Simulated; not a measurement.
# ZnO (P6_3mc): Cu_i (void), q = +2, part 2 of 2

One charge state (+2) of a interstitial in ZnO (P6_3mc), run in a cell of 72 host atoms with 1 Cu put in.

Plane-wave PAW DFT, r2SCAN; relaxation and single points of a defect supercell at fixed charge in a uniform background.

So far: Set-up; Relaxing the atoms, r2SCAN.

## (2) Relaxing the atoms, r2SCAN (continued)

Level of this step: plane-wave PAW DFT, r2SCAN; relaxation of all atoms of a defect supercell at fixed charge in a uniform background; PAW set soft_1.

The steps of the relaxation:

```tsv
step	energy less that of the first step (eV)	largest force component (eV/Å)
1	0.0000	3.4510
2	-1.4837	1.8855
3	-2.7713	0.4209
4	-2.7307	0.7413
5	-2.8575	0.0759
6	-2.8686	0.2151
7	-2.8760	0.1321
8	-2.8825	0.0453
9	-2.8783	0.2811
10	-2.8866	0.0405
11	-2.8881	0.1228
12	-2.8916	0.0389
13	-2.8924	0.0262
14	-2.8929	0.0102
```

Relaxation steps 4, 9 were tried and not accepted.

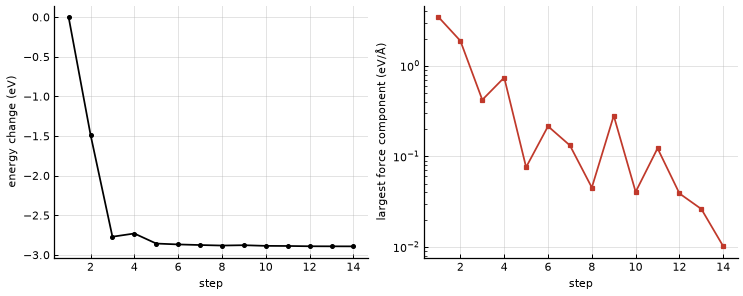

Energy and largest force along the relaxation.

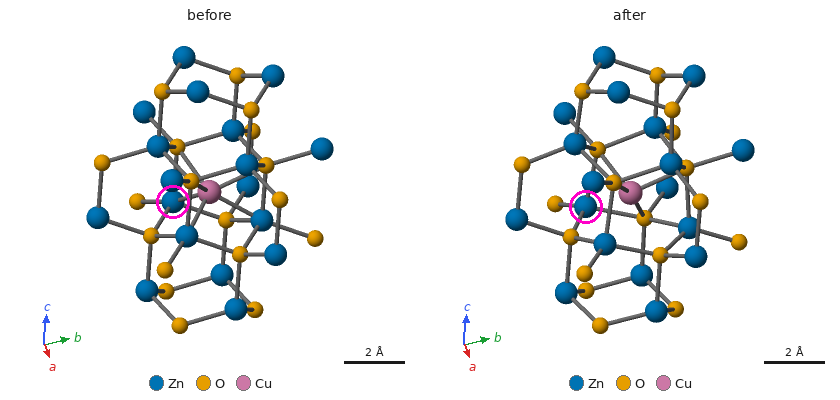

Before and after: the atoms that start within 5 Å of the centre. Zn34, which moves most, is ringed if it is among them.

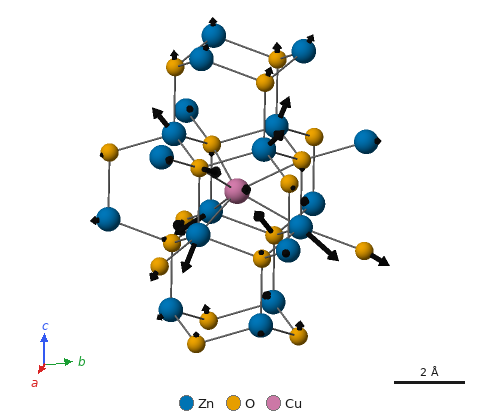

Displacements in the relaxation from the typed sites near the centre, exaggerated, the mean shift taken out; the longest in the cell stands for 0.33 Å.

The atoms that moved most (Å, from the sites as typed, ahead of the random displacement, the mean shift of all atoms taken out):

```tsv
atom	dx	dy	dz	length
Zn34	-0.144	-0.232	-0.180	0.327
Zn66	0.122	0.246	-0.171	0.324
O47	0.179	-0.105	0.187	0.280
Zn58	0.110	-0.073	-0.201	0.241
O60	-0.191	0.111	-0.072	0.233
Zn65	0.077	0.114	0.126	0.186
Zn33	-0.056	-0.124	0.125	0.185
Zn41	-0.085	0.055	0.143	0.175
```

The largest force component ends at 0.0102 eV/Å, within the tolerance of 0.02 eV/Å. The energy fell by 2.89 eV, counted from the randomly displaced start.

Neighbours of Cu73 at the end:

```tsv
atom	distance (Å)
O60	1.971
O36	2.053
O68	2.064
O47	2.116
Zn66	2.375
Zn34	2.375
Zn58	2.406
O71	2.499
O39	2.517
```

## (3) Levels and charges at this geometry

Defect states can disperse in a cell of this size, so the energy is taken again at a 2×2×2 shifted mesh, on the relaxed structure. This run also reports how far each state near the gap is spread, and the spin density at the nuclei.

The sampling is now a 2×2×2 shifted mesh.

Contents of qp2_M1.point/input.yaml:

```yaml
crystal:
  checkpoint: "../qp2_M1.relax.run"
  host: checkpoint
total_charge: 2
basis:
  ecutwfc: 500
  xc_grid: 2
hamiltonian:
  xc: r2scan
  pseudopotentials: { kind: paw, paw: { folder: soft_1 } }
kpoints:
  mp_grid: { grid: [2, 2, 2], shift: [0.5, 0.5, 0.5] }
magnetization:
  spin_polarized: true
  initial_magnetization: 1
  spin_locking: { lock_magnetization: hard }
scf:
  occupations: { method: fermi_dirac, width: 0.01 }
  max_iter: 80
output:
  forces: true
  eigenvalues: true
  charged_corrections:
    epsilon: [5.3, 5.3, 5.34]
    static_epsilon: [10.07, 10.07, 10.93]
    defect_position: [0.666667, 0.666667, 0.095078]
  eigenstates: { localisation: true }
  populations: true
  efg: {}
  band_densities: [{ bands: [v1, v1] }, { bands: [c1, c1] }]
  write_density: true
  write_potential: true
  volumetric_format: npy
  elf: true
checkpoint:
  read: "../qp2_M1.relax.run"
  write: "../qp2_M1.point.run"
  compress: false
  write_wavefunctions: false
  write_every: 100000
```

Command:

```sh
> dft run input.yaml --threads 4 --pin off --max-ram 15073MiB --backend cpu --events-out ev --progress --plain --runs-dir out
```

Numbers of over 12 decimals in the logs are rounded to 6 here.

Output:

```text
[...]
crystal.checkpoint: the structure is that of <dir>, a `relax` run, at its step 14: its result, under r2scan at a charge of 2 e; 73 atoms read, 0 with a starting moment; crystal.structure_sha256 for this input is
[...]
Crystal: 73 atoms, lattice volume = 850.248 Å³
Basis set: ecut = 500 eV, 21561 PW (Γ), exchange–correlation on 144×144×160 points (8 copies of the dense FFT grid, shifted against one another)
Bands: 406, of which v1, the nominal top of the filled ones, is band 333 counted from 1 (332 counted from 0)
Symmetry: 1 space group operations
[...]
k-points: 4 of 8 (time reversal used)
[...]
Stability of the state it starts from, as read at its close in the collinear treatment: not read, because the mixer in use, unlike msr1, does not test its closes by its own steps (another_mixer); its run was given moments
Starting moments: Σ|m| = 1 μB on 73 of 73 sites; this step starts from the density that it was given
[...]
SCF iter  11: F=-146862.108614 eV  HF=-146862.108614 eV  |F-HF|=9.78e-9  |Δ(HF+E_count)|=   2.35e-8  Δρ=8.32e-7 (↑5.09e-7 ↓8.32e-7)  dr2=1.71e-8  dr2_τ=1.09e-10  dr2_m=5.51e-10  M=1.000 μB ∫|m|=1.136 μB  ethr=1.50e-11  ⟨swp⟩=7.0  Hψ=17305  notcnv=0
SCF 1 converged in 11 iterations: F = -146862.108614 eV  dr2 = 1.71e-8
[...]
this state was not tested for a lower state beside it, because the mixer in use, unlike msr1, does not test its closes by its own steps (another_mixer; see scf.mixing.algorithm and scf.lower_state_search)
SCF converged after 11 iterations
Magnetization: 1.0000 μB (333.0000 up, 332.0000 down)
Absolute magnetization: 1.1348 μB (∫|ρ↑−ρ↓|, with the PAW one-centre terms)
[...]
Per-site moments (μB) at R_I (Å): [(0.000150946, 0.810748), (0.000190272, 0.805836), (0.000517253, 0.808916), [... 70 left out ...]
Free energy (F): -146862.108614 eV
[...]
Internal energy: -146862.108614 eV  (E = F + TS)
E sigma→0 (E₀):  -146862.108614 eV
Fermi energy:    7.355868 (↑ 8.137813, ↓ 7.355038) eV
[...]
--- Forces (eV/Å), atoms counted from 1 ---
  atom   1  Zn    -0.02077090     0.01077586     0.00098869
  atom   2  Zn     0.02122620    -0.00878223     0.01600720
  [... 31 atoms left out ...]
  atom  34  Zn     0.00402915    -0.00891620     0.00397122
  [... 1 atom left out ...]
  atom  36  O      0.02913234     0.02184519    -0.00628415
  [... 2 atoms left out ...]
  atom  39  O      0.00749137     0.01208604    -0.02079468
  [... 7 atoms left out ...]
  atom  47  O      0.02263889    -0.00894323     0.01625260
  [... 10 atoms left out ...]
  atom  58  Zn     0.00393702     0.00170093     0.00310815
  [... 1 atom left out ...]
  atom  60  O     -0.02231675     0.01061486    -0.00787527
  [... 5 atoms left out ...]
  atom  66  Zn     0.00847575    -0.00225974     0.00052057
  [... 1 atom left out ...]
  atom  68  O     -0.00983189    -0.02540422    -0.00076666
  [... 2 atoms left out ...]
  atom  71  O     -0.00809539    -0.01058414    -0.01765450
  [... 1 atom left out ...]
  atom  73  Cu    -0.00840942    -0.00470813     0.00766693
  max |Σ_I F_I| component: 1.27e-2 eV/Å
--- PAW observables at the nuclei: V_zz in 10²¹ V/m², potentials from the cell's mean, atoms counted from 1 ---
  [... 66 lines on atoms farther from the defect left out ...]
  atom  34  Zn V_zz =    -9.161264   η = 0.6227   by run symmetry: allowed
            electrostatic potential = -3945.385201 V   contact ρ = 169869.434422 e/Å³   contact ρ_s (e/Å³): all electrons -0.131444, valence -0.125785
  [... 2 lines on atoms farther from the defect left out ...]
  atom  36  O  V_zz =    +3.843309   η = 0.3004   by run symmetry: allowed
[...]
atom  39  O  V_zz =    -1.978021   η = 0.4496   by run symmetry: allowed
[...]
atom  47  O  V_zz =    +4.971093   η = 0.6786   by run symmetry: allowed
[...]
atom  58  Zn V_zz =    +7.578706   η = 0.8850   by run symmetry: allowed
[...]
atom  60  O  V_zz =    +6.041039   η = 0.0598   by run symmetry: allowed
[...]
atom  66  Zn V_zz =    -9.131431   η = 0.5741   by run symmetry: allowed
[...]
atom  68  O  V_zz =    +3.508417   η = 0.3282   by run symmetry: allowed
[...]
atom  71  O  V_zz =    -2.097423   η = 0.2773   by run symmetry: allowed
[...]
atom  73  Cu V_zz =   +17.967543   η = 0.2509   by run symmetry: allowed
[...]
F Makov-Payne    = n/a  (the rows are of the electrons' constant alone; dft place-levels tells what screens the charge)
[...]
--- Band table (eV; the first three rows and the last of 8) ---
[...]
[... further k-points left out ...]
--- Löwdin populations: 73 sites ---
  site symbol       q [e]    m [muB]
     0     Zn     10.5122     0.0000
     1     Zn     10.5097     0.0000
  [... 31 atoms left out ...]
    33     Zn     10.5362    -0.0008
  [... 1 atom left out ...]
    35      O      7.2545     0.0656
  [... 2 atoms left out ...]
    38      O      7.2804     0.0219
  [... 7 atoms left out ...]
    46      O      7.2220     0.1099
  [... 10 atoms left out ...]
    57     Zn     10.5281     0.0006
  [... 1 atom left out ...]
    59      O      7.2072     0.1316
  [... 5 atoms left out ...]
    65     Zn     10.5361    -0.0007
  [... 1 atom left out ...]
    67      O      7.2600     0.0559
  [... 2 atoms left out ...]
    70      O      7.2776     0.0271
  [... 1 atom left out ...]
    72     Cu     17.9503     0.5052
  spilling = 0.008925 (of n_electrons = 665.000000)
--- Band densities, each state counted as filled ---
  window                                       electrons  max residual (eV)  cut levels
  bands: [v1, v1]                    1.000000 + 1.000000             2.6e-4           0
  bands: [c1, c1]                    1.000000 + 1.000000             5.5e-5           0
```

Run time: 8 min. Hardware: 4 threads of Arm Neoverse V2, shared host; peak memory 8.5 GiB; 30 min of CPU time.

Under r2SCAN at a 2×2×2 shifted mesh the largest force component on this structure is 0.03 eV/Å.

From eigenstates.tsv, first k-point; energies on the run's zero. The participation number counts the atoms that a state is spread over, of 73; bands count from 0.

```tsv
spin	band	energy (eV)	occupation	participation	largest share on	share
down	326	6.740	1.00	46.6	Cu73	0.07
down	327	6.793	1.00	51.8	O64	0.04
down	328	6.813	1.00	51.3	O56	0.04
down	329	6.841	1.00	30.9	Cu73	0.13
down	330	6.958	1.00	51.4	Cu73	0.05
down	331	7.036	1.00	50.3	O8	0.04
down	332	7.588	0.00	3.2	Cu73	0.54
down	333	9.713	0.00	70.4	O39	0.02
down	334	10.559	0.00	58.1	Zn34	0.03
down	335	10.658	0.00	59.2	Zn57	0.04
down	336	10.892	0.00	69.1	O43	0.02
up	327	6.717	1.00	54.3	O3	0.04
up	328	6.794	1.00	54.6	O19	0.03
up	329	6.798	1.00	53.0	O27	0.04
up	330	6.813	1.00	49.5	O48	0.05
up	331	6.944	1.00	51.0	O3	0.04
up	332	7.027	1.00	46.6	O8	0.04
up	333	9.696	0.00	69.9	O39	0.02
up	334	10.530	0.00	57.4	Zn34	0.03
up	335	10.645	0.00	58.8	Zn57	0.04
up	336	10.877	0.00	68.5	O72	0.02
up	337	11.481	0.00	56.9	O8	0.03
```

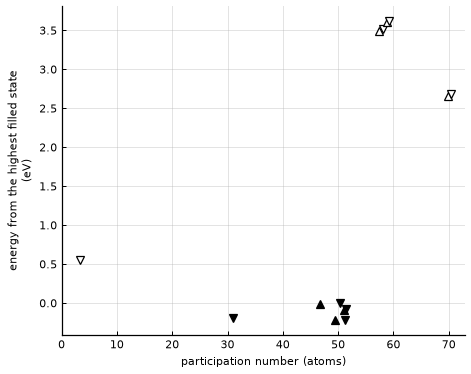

States next to the filling edge at the first k-point: energy against spread. Filled marks are occupied, open marks empty; triangles up and down are the spins.

Under r2SCAN at the first k-point of a 2×2×2 shifted mesh, the highest filled state is spin down, spread over 50 of 73 atoms, and the lowest empty one, 0.55 eV above it, is spin down, spread over 3 of 73 atoms.

Valence electrons by atom (Löwdin), nearest atoms first, with the excess over far atoms of the same element, which can also hold differences between inequivalent host sites (the log counts sites from 0):

```tsv
atom	distance from the centre (Å)	electrons	excess
Cu73	0.10	17.950	-
O60	1.88	7.207	-0.096
O36	2.09	7.254	-0.049
O68	2.10	7.260	-0.043
O47	2.19	7.222	-0.081
Zn58	2.33	10.528	0.018
Zn34	2.41	10.536	0.026
Zn66	2.42	10.536	0.026
```

The largest moments in the atoms' spheres: Cu73 0.56, O60 0.10, O47 0.09, O36 0.05, O68 0.04, O71 0.02 μB.

Contact couplings A = (2/3) μ0 ge μB gN μN ρs / (2S h), for each element's most abundant magnetic isotope:

```tsv
atom	isotope	distance from the centre (Å)	contact spin density (e/Å³)	A (MHz)
Cu73	63Cu	0.10	-0.913	-160.5
O60	17O	1.88	0.398	-35.8
O47	17O	2.19	0.359	-32.2
O36	17O	2.09	0.160	-14.4
O68	17O	2.10	0.129	-11.6
Zn58	67Zn	2.33	-0.154	-6.4
Zn66	67Zn	2.42	-0.133	-5.5
Zn34	67Zn	2.41	-0.131	-5.5
O71	17O	2.47	0.0433	-3.9
Zn33	67Zn	2.65	-0.0906	-3.8
```

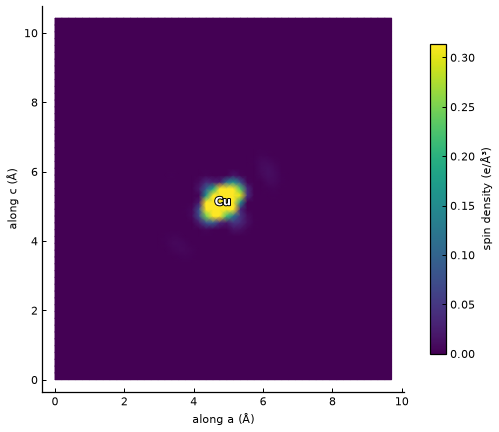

Spin density in the ac plane at fractional y = 0.667, through the centre, with atoms of Cu within 0.45 Å of it.

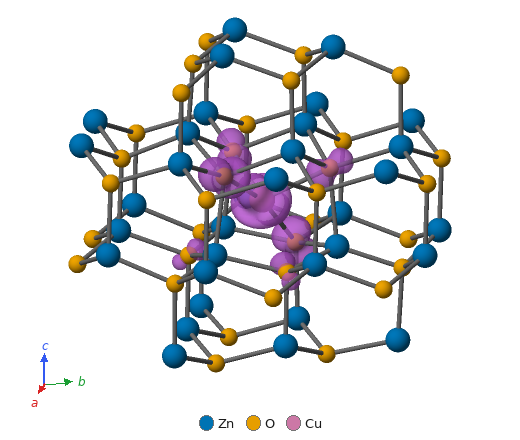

Surface of spin density = 0.027 e/Å³, which holds about 70 % of the integral of its size. Atoms within 5.5 Å of the centre are drawn.

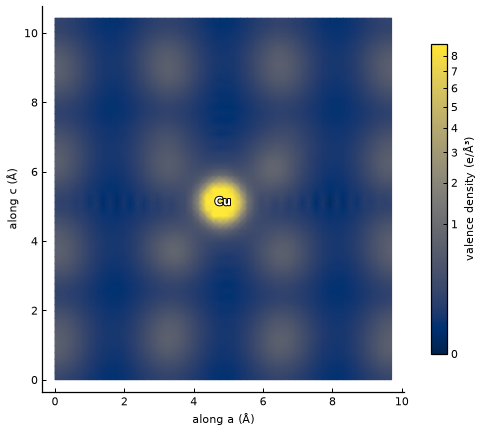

Valence density in the ac plane at fractional y = 0.667, through the centre, with atoms of Cu within 0.45 Å of it. It is the smooth field of the valence electrons, not physical close to the nuclei. The colour scale is stretched toward low values.

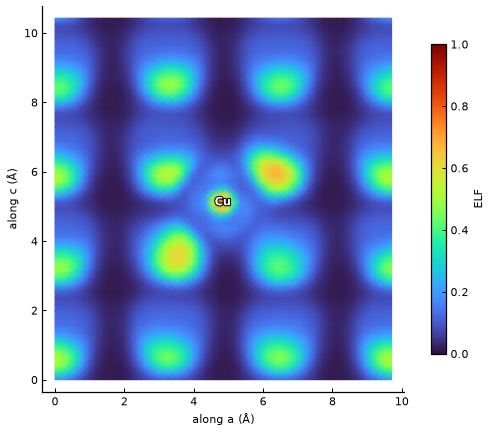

ELF in the ac plane at fractional y = 0.667, through the centre, with atoms of Cu within 0.45 Å of it. It is the smooth field of the valence electrons, not physical close to the nuclei.

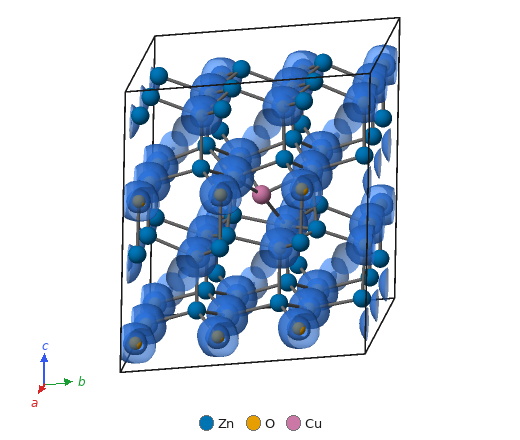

Surface of ELF = 0.76. Bonds to atoms that aren't drawn are left out.

From the caveats of place-levels on the r2SCAN run of this state at a 2×2×2 shifted mesh, each cut to its opening words:

- charge +2 (1 μB): it parts from the run at its places by a charge that spreads by about 1.9 Å along one vector (1.5 Å or more is wide), by its potential at epsilon [5.3, 5.3, [...]
- charge +2 (1 μB): a band-filling correction moves a carrier to the host's band edge, which changes its energy by -0.172 eV
- charge +2 (1 μB): its displacements don't fall off away from the defect: farther atoms stand 0.048 Å off the host's places
- charge +2 (1 μB): flagged: stability check not made

## (4) Results

| Item | Value |
| --- | --- |
| charge | +2 |
| total moment | 1.00 μB, locked in the input |
| energy gained in the first finished relaxation of this state as set up | 2.89 eV, from the start as set up |
| largest displacement from the places given at the start | 0.33 Å |
| neighbours of Cu73 | O 1.97, O 2.05, O 2.06, O 2.12, Zn 2.38, Zn 2.38, Zn 2.41 Å |
| highest filled state at the first k-point | spin down, spread over 50 of 73 atoms |
| lowest empty state at the first k-point | 0.55 eV above it, spin down, spread over 3 of 73 atoms |
| largest moment in an atom's sphere | 0.56 μB on Cu73 |

What this shows: At charge +2 the cell relaxes by 2.89 eV from its start (a figure that depends in part on that start) in its first finished relaxation; after the last one (r2SCAN) atoms stand up to 0.33 Å from the places given at the start; at the first k-point the highest filled state is spread over 50 of 73 atoms and the lowest empty one lies 0.55 eV above it. place-levels (r2SCAN) holds charge +2 at 1 μB, and puts (+2/+1) at 0.00 eV (with band filling) above the valence top, with a gap of 1.23 eV. The energy fell by 2.893 eV from the randomly displaced start; against the sites as typed, Zn34 ends farthest off, by 0.33 Å, once the mean shift is taken out. Against a neutral run at the same places, place-levels reads the difference in charge as wide (1.85 Å where it is widest against the cell, wide from 1.46 Å); the carrier so read can be that of either run. Under r2SCAN at a 2×2×2 shifted mesh, the place-levels run that reads this state adds a band-filling term of -0.17 eV, which it does where it finds carriers beyond a band edge of the host. What this leaves open: r2SCAN makes the gap too small and tends to spread out bound carriers.

[Logs are printed without paths, hosts, clocks, repeated set-up lines and the standing remarks that a program may print on its own settings, such as how far it seeks lower states.]

[Hosts, paths, dates, database ids (printed as entryN), source tags and the programs' standing remarks are cut or masked in the printed files.]

[A defect's name tells the site on which it was built; relaxed atoms can leave that site.]

[For some hosts the program warned that the k-mesh of the response run may be too coarse for force constants and the static dielectric constant; such warnings are not shown here.]
